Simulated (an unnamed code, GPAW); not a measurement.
# MgSe (model structure): what the settings do to the optical spectrum

Aim: to see which settings the spectrum of MgSe (model structure) depends on. The cell was made here by substitution or stacking, whether or not such a phase is known. The cell is first relaxed with the unnamed code.

Calculated with GPAW 26.7.0; DFT, PBE, plane-wave PAW (GPAW data sets), scalar-relativistic, RPA, optical limit.

## (1) The starting structure

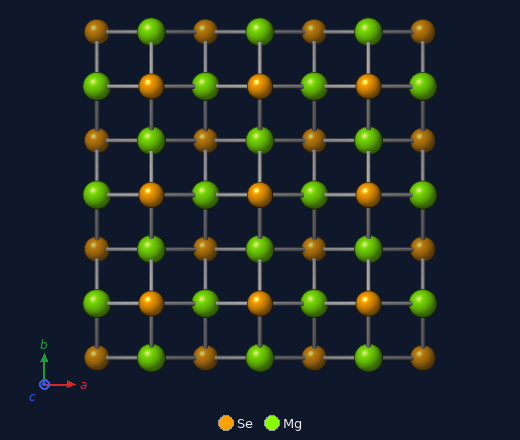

The starting structure, seen from above (selenium orange, magnesium green). 3×3×1 cells are drawn. Some periodic images of atoms are drawn too.

The cell holds 4 atoms: 2 Se and 2 Mg. Its edges and angles: a = 4.398 Å, b = 4.398 Å, c = 30.203 Å, α = 90.0°, β = 90.0°, γ = 90.0°. All Zn replaced by Mg in a single layer of ZnSe. Vacuum lies along c. The height across the vacuum is the one that the program set for its solve, not the one typed.

## (2) Relaxation

Spectra hang on bond lengths, so the cell is first brought to its minimum.

This step: DFT, PBE, plane-wave PAW, default files, scalar-relativistic, relaxation (unnamed code).

Contents of input.yaml:

```yaml
crystal:
  lattice:
    - [4.39795698, 0.0, 0.0]
    - [0.0, 4.39795698, 0.0]
    - [0.0, 0.0, 18.9900116]
  atoms:
    - { symbol: Se, position: [0.0, 0.0, 0.41571124] }
    - { symbol: Se, position: [0.5, 0.5, 0.58428876] }
    - { symbol: Mg, position: [0.0, 0.5, 0.5] }
    - { symbol: Mg, position: [0.5, 0.0, 0.5] }
  periodic: [true, true, false]
kpoints:
  mp_grid: { grid: [5, 5, 1] }
scf:
  occupations: { method: fermi_dirac, width: 0.05 }
hamiltonian:
  xc: pbe
output:
  forces: true
  stress: true
  write_density: true
  write_potential: true
  elf: true
  volumetric_format: npy
relax:
  f_tol: 0.02
  max_steps: 50
  cell: {}
```

Launch:

```
$ dft run input.yaml --threads 1 --pin off --max-ram 4096MiB --backend cpu --events-out ev --progress --plain --runs-dir out
```

Numbers of over 12 decimals in the logs are rounded to 6 here.

What it wrote:

```text
[...]
F+E_penalty+E_count = -14790.23385343 eV   max|allowed force component| = 1.451e-2 eV/Å   (the final SCF, on the basis selected at the relaxed cell)
  cell:  # Å, volume = 617.4099 Å³
    - [4.521315, 0, 0.0]
    - [0, 4.521315, 0.0]
    - [0.0, 0.0, 30.202578]
  atoms:
    - { symbol: Se, position: [0, 0, 0.270473] }
    - { symbol: Se, position: [0.5, 0.5, 0.358282] }
    - { symbol: Mg, position: [0, 0.5, 0.314377] }
    - { symbol: Mg, position: [0.5, 0, 0.314377] }
[key lines of the parts left out:]
SCF converged after 7 iterations
Free energy (F): -14790.233853 eV
Fermi energy:    -4.830766 eV
P = ½ c Tr σ = 0.0233 N/m
```

Wall time 33 s (1 thread of Arm Neoverse V2, shared host); peak memory 0.71 GiB.

With the open boundary the program solves in a cell lengthened to 30.2 Å along the normal; volumes below are of that cell.

Step by step:

| step | energy less that of the first step (eV) | largest force component (eV/Å) | volume (Å³) |
| --- | --- | --- | --- |
| 1 | 0.0000 | 1.2450 | 584.18 |
| 2 | -0.2640 | 0.0955 | 585.48 |
| 3 | -0.2869 | 0.0310 | 598.90 |
| 4 | -0.2987 | 0.0145 | 617.41 |
| 5* | -0.2989 | 0.0145 | 617.41 |

Relaxation steps marked * repeat the geometry before them on a plane-wave basis chosen anew for their cell, so energy and pressure can jump there.

The run keeps the 16 symmetry operations that it works with, so distortions that break them were not tested.

| cell as run | before | after | change |
| --- | --- | --- | --- |
| a (Å) | 4.398 | 4.521 | +2.8 % |
| b (Å) | 4.398 | 4.521 | +2.8 % |

The atoms that moved most (Å, along periodic axes as changes of fractional coordinates times the final cell, across vacuum about the mean position):

| atom | dx | dy | dz | length |
| --- | --- | --- | --- | --- |
| Se1 | 0.000 | 0.000 | 0.275 | 0.275 |
| Se2 | 0.000 | 0.000 | -0.275 | 0.275 |

Final coordinates:

```xyz
4
Lattice="4.5213 0.0000 0.0000 0.0000 4.5213 0.0000 0.0000 0.0000 30.2026" Properties=species:S:1:pos:R:3
Se    0.0000    0.0000    8.1690
Se    2.2607    2.2607   10.8210
Mg    0.0000    2.2607    9.4950
Mg    2.2607    0.0000    9.4950
```

The relaxation ends with a largest force component of 0.015 eV/Å.

## (3) Ground state

First the ground state: is it a metal or has it a gap?

This step: DFT, PBE, plane-wave PAW (GPAW data sets), scalar-relativistic, ground state (GPAW 26.7.0).

The cell differs from the one that the last finished run ended in (c 30.203 → 18.990 Å).

Contents of gs.py:

```python
from ase import Atoms
from ase.dft.bandgap import bandgap
from gpaw import GPAW, PW, FermiDirac

atoms = Atoms(['Se', 'Se', 'Mg', 'Mg'],
              cell=[[4.521315177700, 0.000000000000, 0.000000000000],
                    [0.000000000000, 4.521315177700, 0.000000000000],
                    [0.000000000000, 0.000000000000, 18.990011600000]],
              scaled_positions=[[1.000000000000, 0.000000000000, 0.430172151800],
                                [0.500000000000, 0.500000000000, 0.569827848200],
                                [0.000000000000, 0.500000000000, 0.500000000000],
                                [0.500000000000, 1.000000000000, 0.500000000000]],
              pbc=[True, True, False])
atoms.calc = GPAW(mode=PW(400), xc='PBE', kpts={'size': (5, 5, 1), 'gamma': True},
                  occupations=FermiDirac(0.05), maxiter=150, txt='gs.txt')
print('energy (eV)', atoms.get_potential_energy())
print('Fermi level (eV)', atoms.calc.get_fermi_level())
print('valence electrons', atoms.calc.get_number_of_electrons())
print('gap (eV)', bandgap(atoms.calc, output=None)[0])
print('direct gap (eV)', bandgap(atoms.calc, direct=True, output=None)[0])
atoms.calc.write('gs.gpw')
```

Launch:

```
$ OMP_NUM_THREADS=1 python gs.py
```

What it wrote:

```text
__  _  _
 | _ |_)|_||  |
 |__||  | ||/\| - 26.7.0

Versions:
  Python: 3.12.14
  ASE:    3.29.0
  Numpy:  2.5.5
  Scipy:  1.18.1
  Libxc:  7.0.0

Input parameters:
  mode=PW(ecut=400.0),
  kpts=MonkhorstPack(size=(5, 5, 1), gamma=True),
  maxiter=150,
  occupations=Occupations(name='fermi-dirac', width=0.05, fixmagmom=False),
  xc=XC(name='PBE')

Diagonalizing LCAO Hamiltonian
Converting LCAO to pw mode
[...]
|         22 |         2.988 |     0.000 |
|         23 |         3.323 |     0.000 |

Gap: 3.356 eV
Transition (v -> c):
  (s=0, k=2, n=15, [0.20, 0.20, 0.00]) -> (s=0, k=0, n=16, [0.00, 0.00, 0.00])
Direct/indirect transitions are different
Direct gap: 3.628 eV
Transition at: (s=0, k=0, n=15, [0.00, 0.00, 0.00])
vacuum-level: 2.318  # V

--- standard output ---
energy (eV) -14.571957
Fermi level (eV) -2.819948
valence electrons 32.0
gap (eV) 3.355818
direct gap (eV) 3.628079
[key lines of the parts left out:]
Converged in 17 steps
Free energy:     -14.571957
dipole moment: (-23.132394, -23.132394, 0.000142)  # |e|*Ang
```

Read-outs, printed or worked out from the files:

```
energy                 : -14.57 eV
Fermi energy           : -2.820 eV
gap on the k-mesh      : 3.356 eV
direct gap on the mesh : 3.628 eV
electrons              : 32
```

There is a gap, 3.36 eV on this mesh (points off the mesh can give less), so no carriers' term is needed.

## (4) Bands for the response

At the fixed density, many empty bands are solved on the mesh of the response, since the spectrum sums over them.

This step: DFT, PBE, plane-wave PAW (GPAW data sets), scalar-relativistic, bands at fixed density (GPAW 26.7.0).

Contents of nscf.py:

```python
from ase.dft.bandgap import bandgap
from gpaw import GPAW, FermiDirac

calc = GPAW('gs.gpw').fixed_density(kpts={'size': (14, 14, 1), 'gamma': True}, nbands=79, convergence={'bands': 73},
                                    occupations=FermiDirac(0.001), txt='nscf.txt')
print('gap (eV)', bandgap(calc, output=None)[0])
print('direct gap (eV)', bandgap(calc, direct=True, output=None)[0])
print('top band over the Fermi level (eV)', min(calc.get_eigenvalues(kpt=k)[72] for k in range(len(calc.get_ibz_k_points()))) - calc.get_fermi_level())
calc.write('full.gpw', mode='all')
```

Launch:

```
$ OMP_NUM_THREADS=1 python nscf.py
```

What it wrote:

```text
Diagonalizing LCAO Hamiltonian
Converting LCAO to pw mode
convergence criteria:
- Maximum integral of absolute [eigenst]ate change: 4e-08 eV^2 / valence electron
maximum number of iterations: 150

SCF iterations
|iter     |      energy | eigst |  dens |
|iter:   1||             | +3.57 |       |
|iter:   2||             | +2.41 |       |
|iter:   3||             | +1.60 |       |
[...]
|iter:  22||             | -7.07 |       |
|iter:  23||             | -7.30 |       |
|iter:  24||             | -7.58c|       |
SCF steps: 24
  __  _  _
 | _ |_)|_||  |
 |__||  | ||/\| - 26.7.0

Versions:
  Python: 3.12.14
  ASE:    3.29.0
  Numpy:  2.5.5
  Scipy:  1.18.1
  Libxc:  7.0.0

Input parameters:
  mode=PW(ecut=400.0),
  convergence={'bands': 73},
  gpts=array([21, 21, 90]),
  kpts=MonkhorstPack(size=(14, 14, 1), gamma=True),
  maxiter=150,
  nbands=79,
  occupations=Occupations(name='fermi-dirac', width=0.001, fixmagmom=False),
  parallel={},
  xc=XC(name='PBE')

--- standard output ---
gap (eV) 3.348659
direct gap (eV) 3.628079
top band over the Fermi level (eV) 17.202075
```

Numbers from this step:

```
gap on the k-mesh : 3.349 eV
```

## (5) Dielectric function, RPA

Local fields let the induced charge screen the field inside the cell, which as a rule lowers ε, most along directions where the density is uneven.

This step: DFT, PBE, plane-wave PAW (GPAW data sets), scalar-relativistic, RPA, optical limit (GPAW 26.7.0).

Contents of df.py:

```python
from gpaw.response.df import DielectricFunction

df = DielectricFunction('full.gpw', frequencies={'type': 'nonlinear', 'domega0': 0.03, 'omega2': 8},
                        ecut=80,
                        eta=0.1,
                        nbands=73,
                        truncation='2D',
                        txt='df.txt')
for direction in ['x', 'z']:
    df.get_polarizability(xc='RPA', direction=direction, filename=f'df_{direction}.csv')
```

Launch:

```
$ OMP_NUM_THREADS=1 python df.py
```

What it wrote:

```text
Using integrator: PointIntegrator
NonLinearFrequencyDescriptor(from 0.000 to 96.040 eV, 537 points)
Nonperiodic BCs:  [False False  True]
Using integrator: PointIntegrator
NonLinearFrequencyDescriptor(from 0.000 to 96.040 eV, 537 points)
Nonperiodic BCs:  [False False  True]

Calculating chi0 body with:
    Ground state adapter containing:
    Number of spins: 1
    Number of kpoints: 196
    Number of irreducible kpoints: 36
    Number of completely occupied states: 16
    Number of partially occupied states: 16

    Linear response parametrization:
    q_c: [0.0, 0.0, 0.0]
[...]
Calculating chi0 optical extensions with:
    Ground state adapter containing:
    Number of spins: 1
    Number of kpoints: 196
    Number of irreducible kpoints: 36
    Number of completely occupied states: 16
    Number of partially occupied states: 16

    Linear response parametrization:
    Number of frequency points: 537
    Planewave cutoff: 80.0
    Number of bands: 73
    Number of planewaves: 655
    Broadening (eta): 0.1
Integrating chi0 head and wings.

Symmetries of q_c:
    Direct symmetries (Uq -> q): 8
    Indirect symmetries (TUq -> q): 8
In total 16 allowed symmetries.

36 groups of equivalent kpoints. 81.632653% reduction.

Integral kind: spectral function wings
```

Read-outs, printed or worked out from the files:

| Quantity | Value |
| --- | --- |
| static polarisability along x | 1.319 Å |
| strongest absorbance peak | 5.586 eV |
| peak absorbance | 12.36 % |

The absorbance of the free sheet, E ∥ x has structure finer than the step of the table below, so its rows give means over 1 eV, whole bins alone (the curve runs from 0 to 15.0 eV). Peaks (eV: height): 5.6: 12.3, 8.0: 11.5.

Values under the direct gap are tails of Lorentzian lines. Absorbance of the free sheet, E ∥ x against photon energy; means over each step:

| photon energy (eV) | absorbance of the free sheet, E ∥ x (%) |
| --- | --- |
| 1 | 0.00559 |
| 2 | 0.0278 |
| 3 | 0.149 |
| 4 | 2.22 |
| 5 | 6.12 |
| 6 | 9.43 |
| 7 | 8.44 |
| 8 | 10.4 |
| 9 | 5.41 |
| 10 | 2.87 |
| 11 | 2.31 |
| 12 | 2.09 |
| 13 | 2.24 |
| 14 | 2.02 |

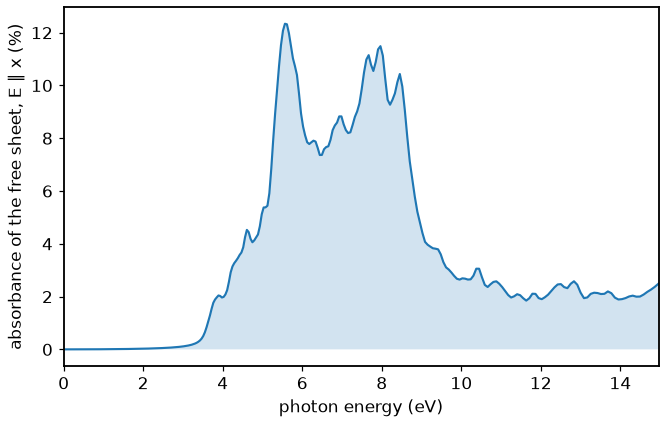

Absorbance of the free sheet, E ∥ x against photon energy.

## (6) Tetrahedron sum

Another way to do the sum over the zone.

Edit df.py of step 5 so:

```diff
@@ -7,4 +7,5 @@
                         truncation='2D',
+                        integrationmode='tetrahedron integration',
                         txt='df.txt')
-for direction in ['x', 'z']:
+for direction in ['x']:
     df.get_polarizability(xc='RPA', direction=direction, filename=f'df_{direction}.csv')
```

Launch:

```
$ OMP_NUM_THREADS=1 python df.py
```

What it wrote:

```text
Using integrator: TetrahedronIntegrator
NonLinearFrequencyDescriptor(from 0.000 to 96.040 eV, 537 points)
Nonperiodic BCs:  [False False  True]
Using integrator: TetrahedronIntegrator
NonLinearFrequencyDescriptor(from 0.000 to 96.040 eV, 537 points)
Nonperiodic BCs:  [False False  True]

Calculating chi0 body with:
    Ground state adapter containing:
    Number of spins: 1
    Number of kpoints: 196
    Number of irreducible kpoints: 36
    Number of completely occupied states: 16
    Number of partially occupied states: 16

    Linear response parametrization:
[...]
36 groups of equivalent kpoints. 81.632653% reduction.

Calculating chi0 optical extensions with:
    Ground state adapter containing:
    Number of spins: 1
    Number of kpoints: 196
    Number of irreducible kpoints: 36
    Number of completely occupied states: 16
    Number of partially occupied states: 16

    Linear response parametrization:
    Number of frequency points: 537
    Planewave cutoff: 80.0
    Number of bands: 73
    Number of planewaves: 655
    Broadening (eta): 0.1
Integrating chi0 head and wings.

Symmetries of q_c:
    Direct symmetries (Uq -> q): 8
    Indirect symmetries (TUq -> q): 8
In total 16 allowed symmetries.

36 groups of equivalent kpoints. 81.632653% reduction.
```

Numbers from this step:

```
static polarisability along x : 1.314 Å
strongest absorbance peak     : 7.987 eV
peak absorbance               : 12.06 %
```

The tetrahedron sum gives smoother curves; where it departs from the point sum, at least one of the two isn't converged on this mesh.

The absorbance of the free sheet has structure finer than the step of the table below, so its rows give means over 1 eV, whole bins alone (the curve runs from 0 to 15.0 eV). Peaks (eV: height): base run 5.6: 12.3, 8.0: 11.5; tetrahedron sum 5.7: 11.6, 8.0: 12.0.

The runs together. Table of absorbance of the free sheet by photon energy; means over each step:

| photon energy (eV) | base run (%) | tetrahedron sum (%) |
| --- | --- | --- |
| 1 | 0.00559 | 0.00549 |
| 2 | 0.0278 | 0.0272 |
| 3 | 0.149 | 0.136 |
| 4 | 2.22 | 2.19 |
| 5 | 6.12 | 5.97 |
| 6 | 9.43 | 9.45 |
| 7 | 8.44 | 8.35 |
| 8 | 10.4 | 10.8 |
| 9 | 5.41 | 5.54 |
| 10 | 2.87 | 2.92 |
| 11 | 2.31 | 2.35 |
| 12 | 2.09 | 2.09 |
| 13 | 2.24 | 2.25 |
| 14 | 2.02 | 2.05 |

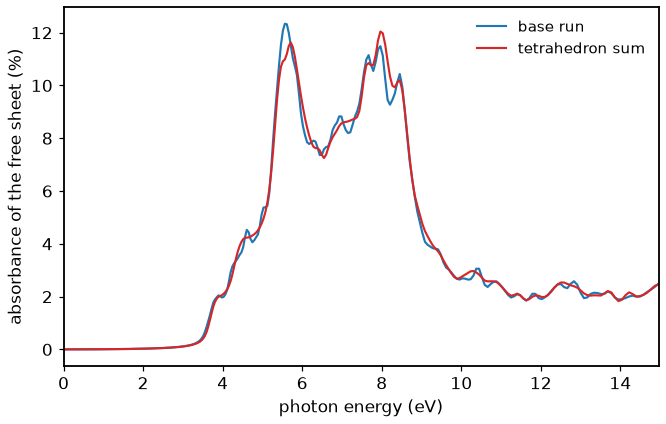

Absorbance of the free sheet against photon energy.

The static polarisability goes from 1.32 to 1.31 Å and the strongest peak, at 5.59 eV before, now lies at 7.99 eV (another peak of like height takes the lead).

## (7) Broadening, 0.5 eV

Only the lines' width or shape changes, not the transitions.

Edit df.py of step 6 so:

```diff
@@ -4,6 +4,5 @@
                         ecut=80,
-                        eta=0.1,
+                        eta=0.5,
                         nbands=73,
                         truncation='2D',
-                        integrationmode='tetrahedron integration',
                         txt='df.txt')
```

Launch:

```
$ OMP_NUM_THREADS=1 python df.py
```

What it wrote:

```text
Using integrator: PointIntegrator
NonLinearFrequencyDescriptor(from 0.000 to 96.040 eV, 537 points)
Nonperiodic BCs:  [False False  True]
Using integrator: PointIntegrator
NonLinearFrequencyDescriptor(from 0.000 to 96.040 eV, 537 points)
Nonperiodic BCs:  [False False  True]

Calculating chi0 body with:
    Ground state adapter containing:
    Number of spins: 1
    Number of kpoints: 196
    Number of irreducible kpoints: 36
    Number of completely occupied states: 16
    Number of partially occupied states: 16

    Linear response parametrization:
    q_c: [0.0, 0.0, 0.0]
    Number of frequency points: 537
    Planewave cutoff: 80.0
    Number of bands: 73
    Number of planewaves: 655
    Broadening (eta): 0.5

Integrating chi0 body.

Symmetries of q_c:
    Direct symmetries (Uq -> q): 8
    Indirect symmetries (TUq -> q): 8
In total 16 allowed symmetries.

36 groups of equivalent kpoints. 81.632653% reduction.

Integral kind: spectral function

Calculating chi0 optical extensions with:
    Ground state adapter containing:
    Number of spins: 1
    Number of kpoints: 196
    Number of irreducible kpoints: 36
    Number of completely occupied states: 16
    Number of partially occupied states: 16

    Linear response parametrization:
    Number of frequency points: 537
    Planewave cutoff: 80.0
    Number of bands: 73
    Number of planewaves: 655
    Broadening (eta): 0.5
Integrating chi0 head and wings.

Symmetries of q_c:
    Direct symmetries (Uq -> q): 8
    Indirect symmetries (TUq -> q): 8
In total 16 allowed symmetries.

36 groups of equivalent kpoints. 81.632653% reduction.

Integral kind: spectral function wings
```

The run ended with an error.

(Continued in part 2 of 2.)

[Machine, clock and banner lines and Python warnings are left out of the logs.]

[Logs are printed without paths, hosts, clocks, repeated set-up lines and the standing remarks that a program may print on its own settings, such as how far it seeks lower states.]

[Hosts, paths, dates, database ids (printed as entryN), source tags and the programs' standing remarks are cut or masked in the printed files.]
